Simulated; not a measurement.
# The substitutional impurity Li_Mg in MgO (Fm-3m) at charge −1, part 2 of 2

One charge state (−1) of a substitutional impurity in MgO (Fm-3m), run in a cell of 54 host atoms with 1 Mg taken out and 1 Li put in.

Plane-wave PAW DFT, r2SCAN; relaxation and single points of a defect supercell at fixed charge in a uniform background.

So far: Starting point; Relaxation, r2SCAN.

## Step 3: Single point on the relaxed structure

Level of this step: plane-wave PAW DFT, r2SCAN; single point of a charged defect supercell on the structure relaxed with r2SCAN; PAW set soft_1.

The relaxed structure is kept and the sampling changed to a 2×2×2 shifted mesh. This run also reports how far each state near the gap is spread.

The sampling is now a 2×2×2 shifted mesh.

Contents of qm1.point/input.yaml:

```yaml
crystal:
  checkpoint: "../qm1.relax.run"
  host: checkpoint
total_charge: -1
basis:
  ecutwfc: 500
  xc_grid: 2
hamiltonian:
  xc: r2scan
  pseudopotentials: { kind: paw, paw: { folder: soft_1 } }
kpoints:
  mp_grid: { grid: [2, 2, 2], shift: [0.5, 0.5, 0.5] }
scf:
  occupations: { method: fermi_dirac, width: 0.01 }
  max_iter: 100
output:
  forces: true
  eigenvalues: true
  charged_corrections:
    epsilon: 3.24
    static_epsilon: 10.37
    defect_position: [0.666667, 0.666667, 0.333333]
  eigenstates: { localisation: true }
  populations: true
  band_densities: [{ bands: [v1, v1] }, { bands: [c1, c1] }]
  write_density: true
  write_potential: true
  volumetric_format: npy
  elf: true
checkpoint:
  read: "../qm1.relax.run"
  write: "../qm1.point.run"
  compress: false
  write_wavefunctions: false
  write_every: 100000
```

The run is started by

```console
> dft run input.yaml --threads 4 --pin off --max-ram 7536MiB --backend cpu --events-out ev --progress --plain --runs-dir out
```

Numbers of over 12 decimals in the logs are rounded to 6 here.

The program printed:

```text
[...]
crystal.checkpoint: the structure is that of <dir>, a `relax` run, at its step 5: its result, under r2scan at a charge of -1 e; 54 atoms read, 0 with a starting moment; crystal.structure_sha256 for this input is
[...]
Crystal: 54 atoms, lattice volume = 502.776 Å³
Basis set: ecut = 500 eV, 12675 PW (Γ), exchange–correlation on 144×144×144 points (8 copies of the dense FFT grid, shifted against one another)
Bands: 267, of which v1, the nominal top of the filled ones, is band 213 counted from 1 (212 counted from 0)
Symmetry: 1 space group operations
[...]
k-points: 4 of 8 (time reversal used)
[...]
Stability of the state it starts from, as read at its close in the unpolarized treatment: not read negative (Ritz values of 1 − χ₀K, real part plus size of imaginary part, from 0.97 to 1.2, by its mixing steps under no symmetry)
[...]
SCF iter   6: F=-65722.160882 eV  HF=-65722.160882 eV  |F-HF|=2.24e-8  |Δ(HF+E_count)|=   2.70e-8  Δρ=3.81e-6  dr2=4.13e-8  dr2_τ=6.30e-9  ethr=2.35e-11  ⟨swp⟩=10.5  Hψ=6682  notcnv=0
SCF 1 converged in 6 iterations: F = -65722.160882 eV  dr2 = 4.13e-8
[...]
SCF converged after 6 iterations
Free energy (F): -65722.160882 eV
[...]
Internal energy: -65722.160882 eV  (E = F + TS)
E sigma→0 (E₀):  -65722.160882 eV
Fermi energy:    10.569742 eV
[...]
--- Forces (eV/Å), atoms counted from 1 ---
  atom   1  Mg    -0.00131056     0.00059057     0.00469562
  atom   2  O     -0.00053621    -0.00023732     0.00108078
  [... 25 atoms left out ...]
  atom  28  O      0.00200096     0.00298979     0.02055691
  [... 3 atoms left out ...]
  atom  32  O      0.00297517     0.02059149     0.00239827
  atom  33  Mg    -0.00062417    -0.00222240    -0.00218312
  atom  34  O     -0.02047882    -0.00219266    -0.00233290
  [... 9 atoms left out ...]
  atom  44  O      0.02094753     0.00347609     0.00205821
  atom  45  Mg    -0.00215979    -0.00118325    -0.00173365
  atom  46  O     -0.00285760    -0.02080853    -0.00096163
  [... 2 atoms left out ...]
  atom  49  Mg    -0.00052325    -0.00121975    -0.00183540
  atom  50  O     -0.00220872    -0.00125965    -0.02078923
  atom  51  Li    -0.00061381    -0.00050219    -0.00073645
  [... 3 atoms left out ...]
  max |Σ_I F_I| component: 1.55e-2 eV/Å
--- Charged-cell corrections in eV (Makov–Payne, q = -1.000 e, ε = 3.240 of the electrons, 10.370 with the ions) ---
[...]
E_corr1          = +0.807157  (monopole, q²α_M/2εL)
  F Makov-Payne    = n/a  (the rows are of the electrons' constant alone; dft place-levels tells what screens the charge)
[...]
--- Band table (eV) ---
[...]
[... further k-points left out ...]
--- Löwdin populations: 54 sites ---
  site symbol       q [e]
     0     Mg      8.4412
     1      O      7.4290
  [... 25 atoms left out ...]
    27      O      7.4227
  [... 3 atoms left out ...]
    31      O      7.4227
    32     Mg      8.4352
    33      O      7.4227
  [... 9 atoms left out ...]
    43      O      7.4227
    44     Mg      8.4352
    45      O      7.4227
  [... 2 atoms left out ...]
    48     Mg      8.4352
    49      O      7.4227
    50     Li      2.3217
  [... 3 atoms left out ...]
  spilling = 0.008789 (of n_electrons = 426.000000)
--- Band densities, each state counted as filled ---
  window                                       electrons  max residual (eV)  cut levels
  bands: [v1, v1]                               2.000000             1.2e-9           1
  bands: [c1, c1]                               2.000000             2.0e-4           0
```

Run time: 47 s. Hardware: 4 threads of Intel Xeon Platinum 8259CL at 2.50GHz (Skylake/Cascade Lake), shared host; peak memory 3.5 GiB.

Reading the cycles: dr2 is the Hartree energy of the density residual (eV), the measure of convergence; HF is the Harris–Foulkes estimate of the energy, which meets the free energy F at convergence.

Under r2SCAN at a 2×2×2 shifted mesh the largest force component on this structure is 0.02 eV/Å.

From eigenstates.tsv, first k-point; energies on the run's zero. The participation number counts the atoms that a state is spread over, of 54; bands count from 0.

```tsv
spin	band	energy (eV)	occupation	participation	largest share on	share
both	207	7.075	2.00	24.1	O10	0.07
both	208	7.111	2.00	21.5	O28	0.08
both	209	7.293	2.00	11.5	O28	0.14
both	210	7.293	2.00	11.5	O32	0.18
both	211	7.488	2.00	25.7	O28	0.07
both	212	7.488	2.00	25.7	O44	0.07
both	213	13.645	0.00	53.4	O6	0.02
both	214	15.554	0.00	53.0	O8	0.02
both	215	16.277	0.00	50.4	O22	0.03
both	216	16.277	0.00	50.4	O36	0.03
both	217	16.296	0.00	48.3	O6	0.04
```

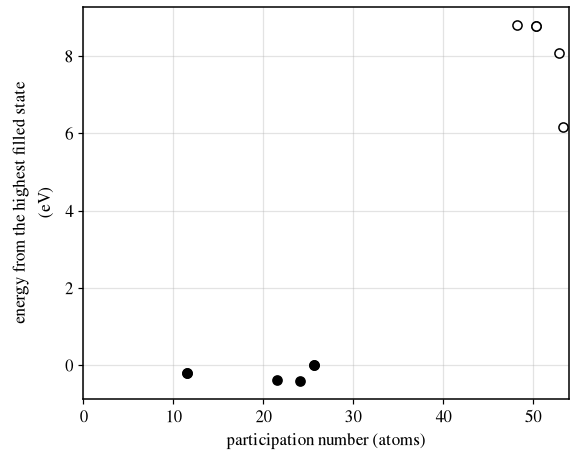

States next to the filling edge at the first k-point: energy against spread. Filled marks are occupied, open marks empty.

Under r2SCAN at the first k-point of a 2×2×2 shifted mesh, the highest filled state is spread over 26 of 54 atoms, and the lowest empty one, 6.16 eV above it, is spread over 53 of 54 atoms.

Löwdin populations of the atoms near the centre, and their excess over far atoms of the same element, which can also hold differences between inequivalent host sites (the log counts sites from 0):

```tsv
atom	distance from the centre (Å)	electrons	excess
Li51	0.00	2.322	-
O32	2.15	7.423	-0.006
O44	2.15	7.423	-0.006
O28	2.16	7.423	-0.006
O50	2.16	7.423	-0.006
O34	2.16	7.423	-0.006
O46	2.16	7.423	-0.006
Mg49	2.93	8.435	-0.005
```

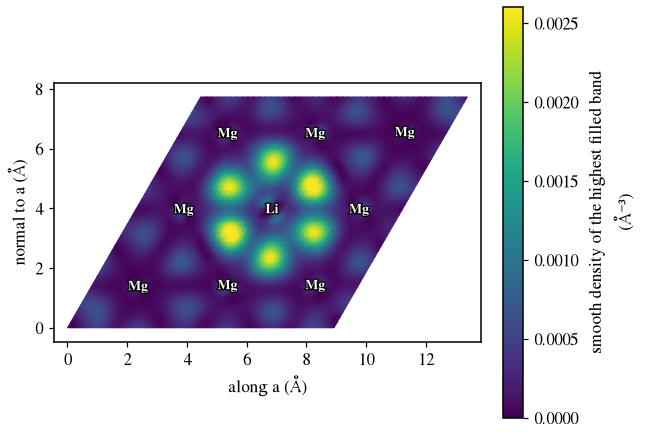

Smooth density of the highest filled band in the ac plane at fractional y = 0.667, through the centre, with atoms of Mg and Li within 0.45 Å of it.

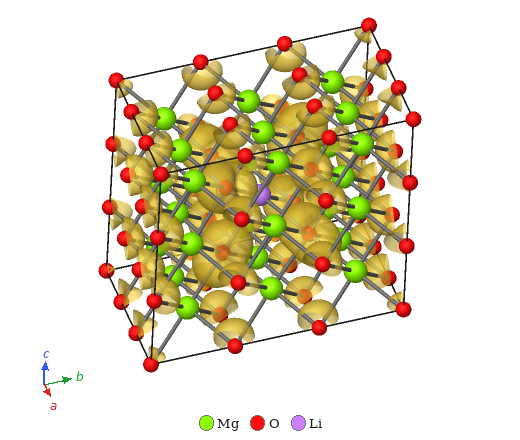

Surface of smooth density of the highest filled band = 0.011 Å⁻³, which holds about 70 % of the integral of its size. Bonds to atoms that aren't drawn are left out.

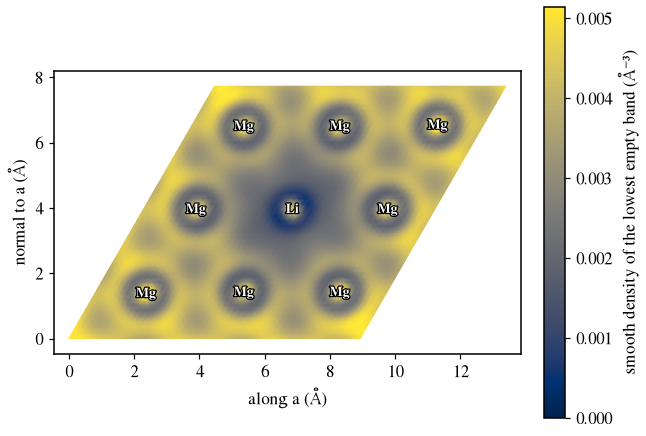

Smooth density of the lowest empty band in the ac plane at fractional y = 0.667, through the centre, with atoms of Mg and Li within 0.45 Å of it.

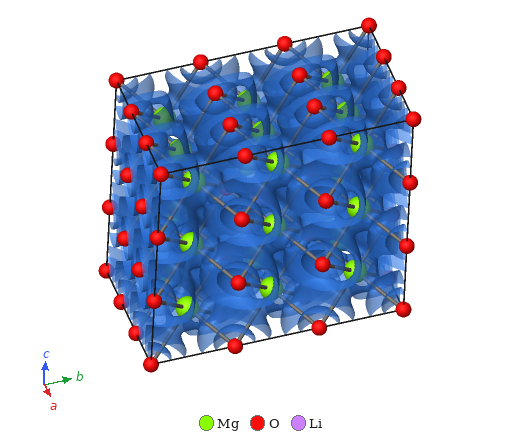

Surface of smooth density of the lowest empty band = 0.0036 Å⁻³, which holds about 70 % of the integral of its size. Bonds to atoms that aren't drawn are left out.

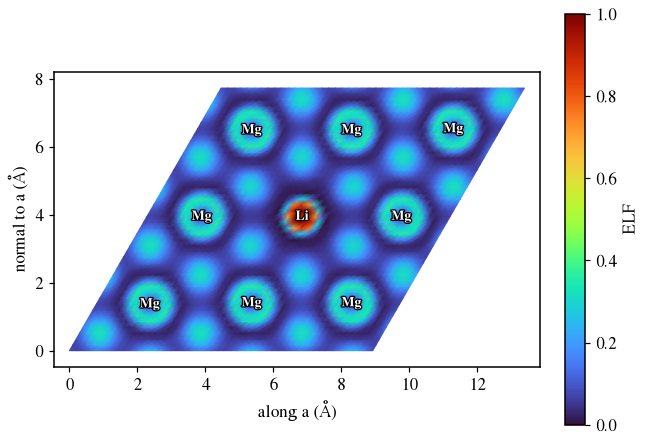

ELF in the ac plane at fractional y = 0.667, through the centre, with atoms of Mg and Li within 0.45 Å of it. It is the smooth field of the valence electrons, not physical close to the nuclei.

From the caveats of place-levels on the r2SCAN run of this state at a 2×2×2 shifted mesh, each cut to its opening words:

- charge −1: it parts from the run at its places by a charge that spreads by about 2.6 Å along one vector (1.3 Å or more is wide), by its potential at epsilon 3.24, taken [...]
- charge −1: its alignment with the host at atomic sites is doubtful: the cell is too small to show whether the defect's potential has decayed: take a larger one

## Step 4: Summary of results

| Quantity | Value |
| --- | --- |
| charge | −1 |
| total moment | none, the run has no spin polarisation |
| energy gained in the first finished relaxation of this state as set up | 1.06 eV, from the randomly displaced start |
| largest displacement from the ideal sites | 0.05 Å |
| neighbours of Li51 | O 2.16, O 2.16, O 2.16, O 2.16, O 2.16, O 2.16 Å |
| move of Li51 off its site | 0.00 Å |
| highest filled state at the first k-point | spread over 26 of 54 atoms |
| lowest empty state at the first k-point | 6.16 eV above it, spread over 53 of 54 atoms |

**Reading.** At charge −1 the cell relaxes by 1.06 eV from its start (a figure that depends in part on that start) in its first finished relaxation; after the last one (r2SCAN) atoms stand up to 0.05 Å from the ideal sites; at the first k-point the highest filled state is spread over 26 of 54 atoms and the lowest empty one lies 6.16 eV above it. place-levels (r2SCAN) holds charge −1 at 0 μB, and puts (0/−1) at 0.20 eV above the valence top, with a gap of 5.68 eV. The energy fell by 1.063 eV from the randomly displaced start; against the sites as typed, O32 ends farthest off, by 0.05 Å, once the mean shift is taken out. Against a neutral run at the same places, place-levels reads the difference in charge as wide (2.58 Å where it is widest against the cell, wide from 1.26 Å); the carrier so read can be that of either run. What this leaves open: the images are only 8.9 Å apart; r2SCAN makes the gap too small and tends to spread out bound carriers.

[Logs are printed without paths, hosts, clocks, repeated set-up lines and the standing remarks that a program may print on its own settings, such as how far it seeks lower states.]

[Hosts, paths, dates, database ids (printed as entryN), source tags and the programs' standing remarks are cut or masked in the printed files.]

[A defect's name tells the site on which it was built; relaxed atoms can leave that site.]

[For some hosts the program warned that the k-mesh of the response run may be too coarse for force constants and the static dielectric constant; such warnings are not shown here.]
